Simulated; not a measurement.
# Bands by layer and vacuum level of the (100) face of fcc Al (8-atom slab), part 2 of 2

Aim: the bands that angle-resolved photoemission would see on the (100) face of fcc Al (8-atom slab), and the vacuum level.

From the literature, measured:
- Work function, clean Al(100): 4.41 eV (quoted literature experimental value). Quoted in “Microstructure, Corrosion and Mechanical Properties of TiC Particles/Al-5Mg Composite Fillers for Tungsten Arc Welding of 5083 Aluminum Alloy”, 2019, pmc:6766326.
- Band energy, surface-state band bottom at Gamma-bar, energy below Fermi level: 2.76 eV (angle-resolved UPS (He I); sputtered and annealed clean single-crystal surface; Band bottom from a parabolic fit to the photoemission dispersion; Table II credits the experimental values to ref. 10). Quoted in “Theoretical analysis of the electronic structure of the stable and metastable c(2x2) phases of Na on Al(001): Comparison with angle-resolved ultra-violet photoemission spectra”, 1998, arxiv:cond-mat/9808012.

DFT, PBEsol, plane-wave PAW, default files, scalar-relativistic.

So far, work function, upper face (eV): step 2 (relaxation) 4.34.

### Step 3. Layer-resolved bands, DOS and potential (continued)

The DOS has structure finer than the step of the table below, so its rows give means over 0.5 eV, whole bins alone (the curve runs from -12.9 to 1.23 eV). Peaks (eV: height): total -7.08: 2.23, -5.17: 2.77, -4.47: 2.99, -3.17: 3.48, -1.38: 3.80, 0.42: 3.71, 1.12: 4.66; Al 3p -4.47: 1.97, -3.17: 2.35, -2.08: 2.50, -1.38: 2.59, -0.17: 2.60, 0.53: 2.50, 1.12: 2.96; Al 3s -5.17: 0.887, -4.47: 0.987, -3.17: 1.08, -2.38: 1.03, -1.38: 1.11, 0.03: 1.09, 1.12: 1.36.

Table of DOS by E, zero at the Fermi level; means over each step; values in states/eV/cell:

```tsv
E (eV)	total	Al 3p	Al 3s
-12.0	0	0	0
-11.5	0.00175	2.3e-4	0.00151
-11.0	0.210	0.0494	0.161
-10.5	0.605	0.243	0.362
-10.0	0.825	0.426	0.397
-9.5	1.06	0.611	0.448
-9.0	1.32	0.808	0.506
-8.5	1.42	0.906	0.513
-8.0	1.55	1.01	0.538
-7.5	1.73	1.14	0.584
-7.0	1.83	1.21	0.610
-6.5	2.13	1.41	0.710
-6.0	2.08	1.39	0.681
-5.5	2.25	1.50	0.732
-5.0	2.30	1.54	0.739
-4.5	2.75	1.83	0.898
-4.0	2.49	1.71	0.758
-3.5	2.64	1.73	0.872
-3.0	3.06	2.10	0.920
-2.5	3.05	2.04	0.955
-2.0	3.16	2.30	0.798
-1.5	3.34	2.31	0.952
-1.0	3.21	2.21	0.893
-0.5	3.18	2.26	0.794
0.0	3.53	2.35	1.01
0.5	3.35	2.23	0.918
```

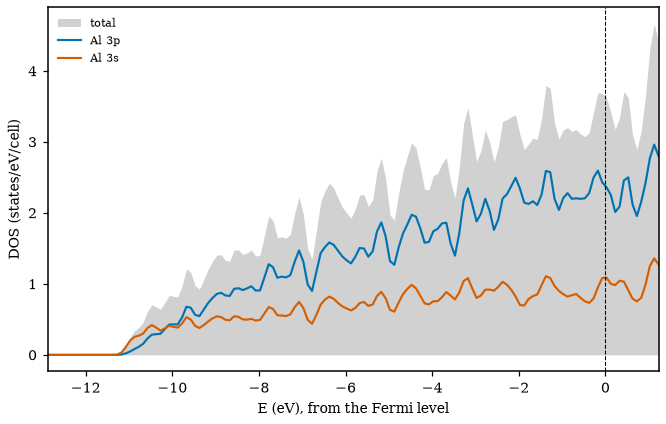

DOS against E.

Sums over each group's atoms; a table of it gives point samples, which can step over narrow peaks. The DOS of the group by E, zero at the Fermi level; 7 of 10 lines; values in states/eV:

```tsv
E (eV)	other layers: Al 3p	middle: Al 3p	other layers: Al 3s	layer 3: Al 3p	layer 2: Al 3p	layer 1: Al 3p	middle: Al 3s
-12	0	0	0	0	0	0	0
-10	0.147	0.141	0.149	0.0730	0.0472	0.0267	0.105
-8	0.345	0.251	0.192	0.123	0.148	0.0745	0.122
-6	0.527	0.303	0.257	0.192	0.217	0.118	0.152
-4	0.616	0.453	0.289	0.231	0.210	0.175	0.163
-2	0.899	0.587	0.289	0.264	0.286	0.348	0.183
0	0.930	0.503	0.425	0.276	0.267	0.386	0.225
```

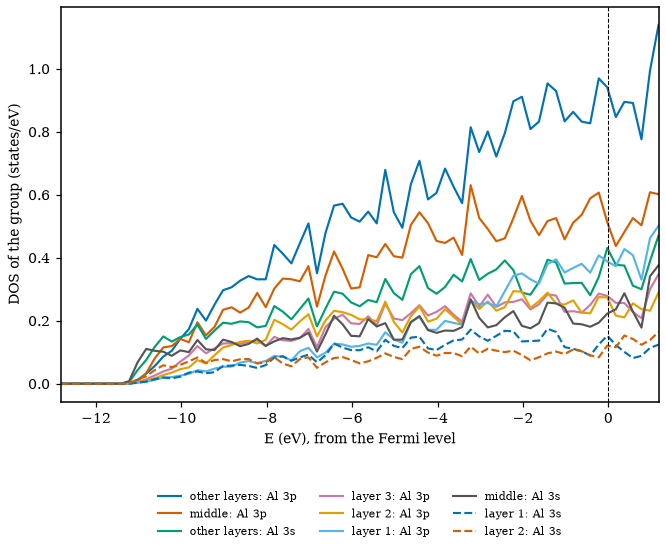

DOS of the group, plotted against E.

This run's widths, added to any smearing of the DOS itself: Gaussian 0.1 eV, Lorentzian 0.2 eV plus 0.03 an eV of depth. The intensity by binding energy, zero at the Fermi level; values in % of the maximum within 13 eV:

```tsv
binding energy (eV)	21.2 eV	60 eV	1486.7 eV	8047.8 eV	9251.7 eV
0	51.8	51.9	52.0	52.0	52.0
2	86.8	90.9	85.5	83.7	83.7
4	78.2	70.7	79.1	80.0	80.0
6	67.3	58.4	68.5	70.0	70.0
8	50.7	41.3	52.5	54.3	54.3
10	32.7	21.3	35.5	38.5	38.6
12	-	1.76	2.84	3.07	3.08
```

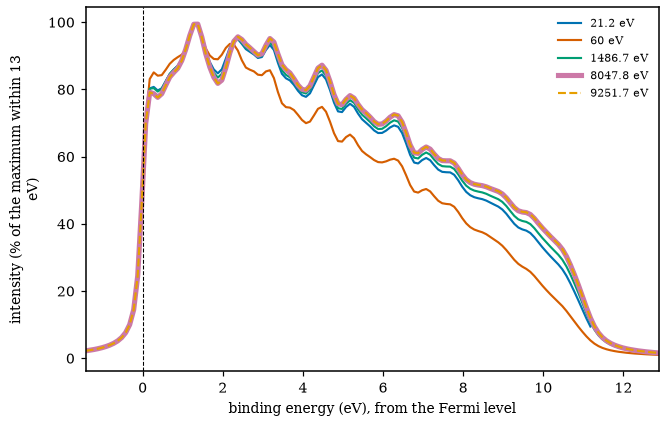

Intensity, plotted against binding energy.

Maxima picked by a test of local sharpness, so broad peaks and shoulders can be missing; peaks within 0.45 eV of a curve's cut are left out. Valence peaks, by row:

```tsv
photon energy (eV)	binding energy (eV)	height (% of the maximum within 13 eV)	main shell	its share (%)
21.2	7.05	59.62	Al 3s	81.49
21.2	6.3	69.38	Al 3s	81.49
21.2	5.2	75.77	Al 3s	80.92
21.2	4.45	84.58	Al 3s	80.9
21.2	3.2	93.31	Al 3s	80.14
21.2	2.35	95.18	Al 3s	78.95
21.2	1.35	100	Al 3s	77.86
21.2	0.2	81.19	Al 3s	75.28
60	7.05	50.42	Al 3p	52.01
60	6.25	59.4	Al 3p	51.54
60	5.15	66.61	Al 3p	52.13
60	4.45	74.94	Al 3p	52.68
60	3.15	85.94	Al 3p	54.71
60	2.2	93.7	Al 3p	59.31
60	1.35	100	Al 3p	59.82
60	0.25	85.26	Al 3p	64.71
1487	7.1	61.27	Al 3s	87.35
1487	6.3	70.9	Al 3s	87.26
1487	5.2	76.87	Al 3s	86.8
1487	4.45	85.77	Al 3s	86.82
1487	3.2	94.15	Al 3s	86.32
1487	2.35	95.21	Al 3s	85.58
1487	1.35	100	Al 3s	84.93
1487	0.2	80.98	Al 3s	83.12
8048	7.1	62.91	Al 3s	98.02
8048	6.3	72.61	Al 3s	98
8048	5.2	78.24	Al 3s	97.92
8048	4.45	87.32	Al 3s	97.92
8048	3.2	95.36	Al 3s	97.84
8048	2.4	95.7	Al 3s	97.76
8048	1.35	100	Al 3s	97.6
8048	0.2	79.74	Al 3s	97.27
9252	7.1	62.96	Al 3s	98.31
9252	6.3	72.66	Al 3s	98.29
9252	5.2	78.28	Al 3s	98.22
9252	4.45	87.36	Al 3s	98.23
9252	3.2	95.39	Al 3s	98.15
9252	2.4	95.72	Al 3s	98.09
9252	1.35	100	Al 3s	97.95
9252	0.2	79.7	Al 3s	97.67
```

The planar mean, electrostatic potential oscillates, so the rows of the table below give means over windows of 1.96 Å about each position, cut where the curve ends. Its maxima inside the range that stand out by 2 % of the span (Å: eV): 9.1: -2.02, 11.2: -2.27, 13.1: -2.44, 15.1: -1.94, 17.0: -2.44, 19.0: -2.27, 21.1: -2.02. Its minima: 8.1: -5.89, 10.2: -6.05, 12.2: -6.06, 14.1: -6.07, 16.1: -6.07, 18.0: -6.06, 20.0: -6.05, 22.1: -5.89.

From the Fermi level. Table of planar mean, electrostatic potential by z; means over each step:

```tsv
z (Å)	planar mean, electrostatic potential (eV)
0.98	4.30
2.94	4.30
4.90	4.27
6.86	0.687
8.82	-4.50
10.78	-4.65
12.74	-4.77
14.70	-4.54
16.66	-4.77
18.62	-4.66
20.58	-4.58
22.54	-3.03
24.50	4.04
26.46	4.30
28.42	4.30
```

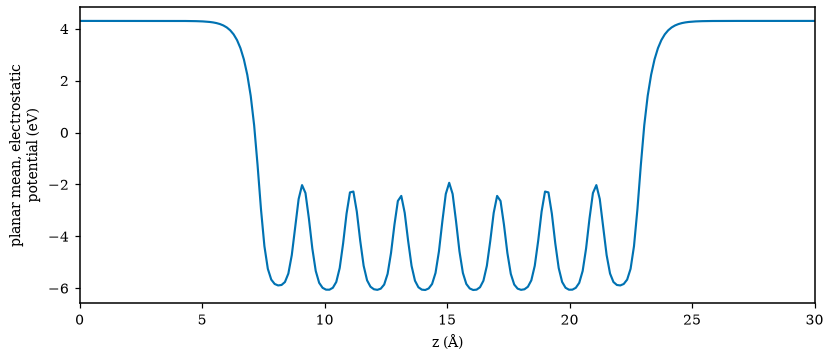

Planar mean, electrostatic potential, plotted against z.

Shapes are the site's partial DOS without matrix elements, which overweights lines from ligand s bands. Intensity against emission energy less the core level's binding energy, zero at the Fermi level; read off at these points; values in % of the unpolarised maximum:

```tsv
emission energy less the core level's binding energy (eV)	Al K-beta	Al K-beta, E along x	Al K-beta, E along y	Al K-beta, E along z	Al L2,3
-12.0	2.49	2.52	2.52	2.42	1.74
-11.0	6.94	6.97	6.97	6.87	16.3
-10.0	20.3	20.7	20.7	19.6	37.6
-9.0	34.4	34.8	34.8	33.8	47.2
-8.0	45.4	46.4	46.4	43.4	51.9
-7.0	54.8	56.3	56.3	51.6	59.5
-6.0	63.7	64.8	64.8	61.4	66.7
-5.0	71.1	72.7	72.7	67.9	72.0
-4.0	78.6	82.7	82.7	70.5	75.3
-3.0	89.7	94.8	94.8	79.4	88.2
-2.2	97.6	97.9	97.9	97.0	88.7
-2.0	98.8	96.9	96.9	103	78.3
-1.4	99.9	94.7	94.7	110	98.0
-1.0	96.9	91.4	91.4	108	87.5
0.0	55.8	53.0	53.0	56.5	51.5
1.0	6.80	6.55	6.55	7.02	0.610
```

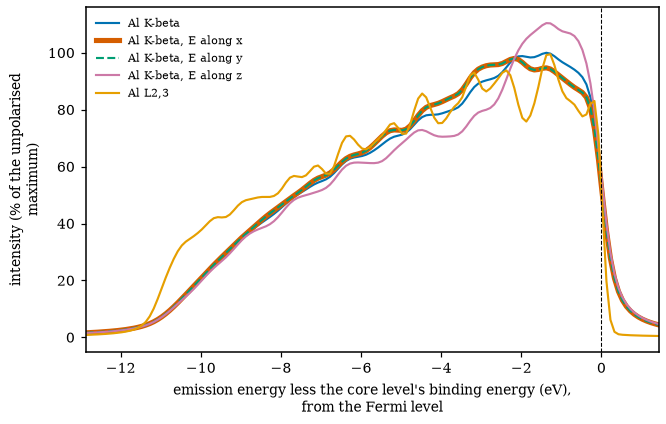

Intensity against emission energy less the core level's binding energy.

The spectra weight each projected shell by its atomic cross section (Dirac–Hartree–Slater) and angular factor, for linear light with the analyser at 10° from the polarisation. Broadening, on top of any smearing of the DOS itself: a Gaussian of 0.1 eV and a Lorentzian of 0.2 eV plus 0.03 times the binding energy (full widths), Fermi edge at 20 K. Each atom is damped by exp[−depth/(λ cos θ)], θ = 45° from the normal, λ from the universal curve. Curves are cut 10 eV under the photon energy, above any shell that the free atom's threshold puts out of reach, or at the lower edge of the window: 11.2 eV at 21.2 eV, 12.9 eV at 60 eV, 12.9 eV at 1486.7 eV, 12.9 eV at 8047.8 eV and 12.9 eV at 9251.7 eV. Dipole terms alone, which is rough above 3 keV; no background, satellites or final-state effects.

How the area divides among the shells (%):

```tsv
shell	21.2 eV	60 eV	1486.7 eV	8047.8 eV	9251.7 eV
Al 3s	80.4	45.1	86.6	97.9	98.2
Al 3p	19.6	54.9	13.4	2.1	1.8
```

Regions along c: top from 19.1 to 26.1 Å, middle from 12.1 to 18.1 Å.

States with weight above 0.08 nearest the zero at (½,0) of the zone, within the window kept, -8.0 to 1.3 eV (levels that the program groups as degenerate share a row):

```tsv
E (eV)	weight, total	weight, top	weight, middle
-2.88	2.00	0.20	1.32
-2.50	2.00	0.52	0.54
-1.85	2.00	0.64	0.64
-1.58	2.00	0.20	1.31
-1.19	2.00	0.52	0.52
-1.08	2.00	0.53	0.84
-0.54	2.00	0.55	0.78
0.02	2.00	0.49	0.63
0.39	2.00	0.63	0.68
1.23	2.00	0.58	0.62
```

States with weight above 0.08 nearest the zero at Γ of the zone, within the window kept, -8.0 to 1.3 eV (levels that the program groups as degenerate share a row):

```tsv
E (eV)	weight, total	weight, top	weight, middle
-7.93	1.00	0.25	0.31
-6.63	1.00	0.28	0.31
-5.08	1.00	0.27	0.43
-3.31	1.00	0.33	0.20
-2.22	1.00	0.32	0.25
0.23	1.00	0.27	0.40
```

States with weight above 0.08 nearest the zero at (0,½) of the zone, within the window kept, -8.0 to 1.3 eV (levels that the program groups as degenerate share a row):

```tsv
E (eV)	weight, total	weight, top	weight, middle
-6.61	2.00	0.20	1.32
-6.21	2.00	0.52	0.52
-5.54	2.00	0.63	0.66
-4.70	2.00	0.54	0.84
-3.57	2.00	0.50	0.61
-2.31	2.00	0.56	0.63
-0.79	2.00	0.53	0.88
0.93	2.00	0.67	0.41
```

States with weight above 0.08 nearest the zero at (½,½) of the zone, within the window kept, -8.0 to 1.3 eV (levels that the program groups as degenerate share a row):

```tsv
E (eV)	weight, total	weight, top	weight, middle
-6.61	2.00	0.20	1.32
-6.21	2.00	0.52	0.52
-5.54	2.00	0.63	0.66
-4.70	2.00	0.54	0.84
-3.57	2.00	0.50	0.61
-2.31	2.00	0.56	0.63
-0.79	2.00	0.53	0.88
0.93	2.00	0.67	0.41
```

The largest force component on a free atom is 0.046 eV/Å, a little over the usual target of 0.03 eV/Å. The work function differs by 0.03 eV from that of the relaxation's coarser mesh, a measure of the mesh error. At the Fermi level the DOS is 3.63 states/eV a cell, and on the broadened curves Al 3p holds 65 % of the total there.

### Step 4. Outcome

```
work function : 4.30 eV
```

The Fermi level of the (100) face of fcc Al (8-atom slab) lies 4.30 eV below the vacuum. No level with weight over 0.3 between −3.0 and 1.5 eV at the labelled points has over 36 % of its weight in the top region and under 6 % in the middle, the test used here for a surface state; levels near these limits can still be surface states of a thicker slab. At 21.2 eV the valence spectrum has its highest listed peaks within 10.8 eV at 0.2 eV (Al 3s), 1.4 eV (Al 3s), 2.4 eV (Al 3s), 3.2 eV (Al 3s) and 4.5 eV (Al 3s). At 1486.7 eV the valence spectrum has its highest listed peaks within 12.5 eV at 0.2 eV (Al 3s), 1.4 eV (Al 3s), 2.4 eV (Al 3s), 3.2 eV (Al 3s) and 4.5 eV (Al 3s). The shell named is the one with most of the intensity, cross sections included, not always the one with most states there. In the main run, from 1486.7 eV towards hard X-rays the Al 3s share grows by 12 points, as its cross section falls more slowly with photon energy than those of the shells it gains on. Against experiment, the work function is 4.30 eV here and 4.41 eV measured (quoted in “Microstructure, Corrosion and Mechanical Properties of TiC Particles/Al-5Mg Composite Fillers for Tungsten Arc Welding of 5083 Aluminum Alloy”, 2019, pmc:6766326), 0.11 eV lower in the calculation. Small or evenly spaced maxima in the DOS and spectra can be ripples of the k-mesh or the slab's few quantum-well levels. The slab's own atoms span 14.0 Å, so bulk bands appear as a few quantum-well levels, and states of the two faces can mix.

What the underlying runs cost (PBEsol, Al, 8 atoms, cutoff 420 eV), all on 4 threads of AMD EPYC 7R13 (Zen 3), shared host:

| run | k-mesh | wall time |
| --- | --- | --- |
| relaxation of atoms | 14×14×1 | 5 s |
| SCF, states at listed k-points, fields at the nuclei and DOS | 18×18×1 | 9.5 s |

[Logs are printed without paths, hosts, clocks, repeated set-up lines and the standing remarks that a program may print on its own settings, such as how far it seeks lower states.]

[Hosts, paths, dates, database ids (printed as entryN), source tags and the programs' standing remarks are cut or masked in the printed files.]

[Maps of the electrostatic potential energy from the program leave out the sawtooth potential of an applied field or a dipole correction, so their vacuum need not be flat; work functions include it.]
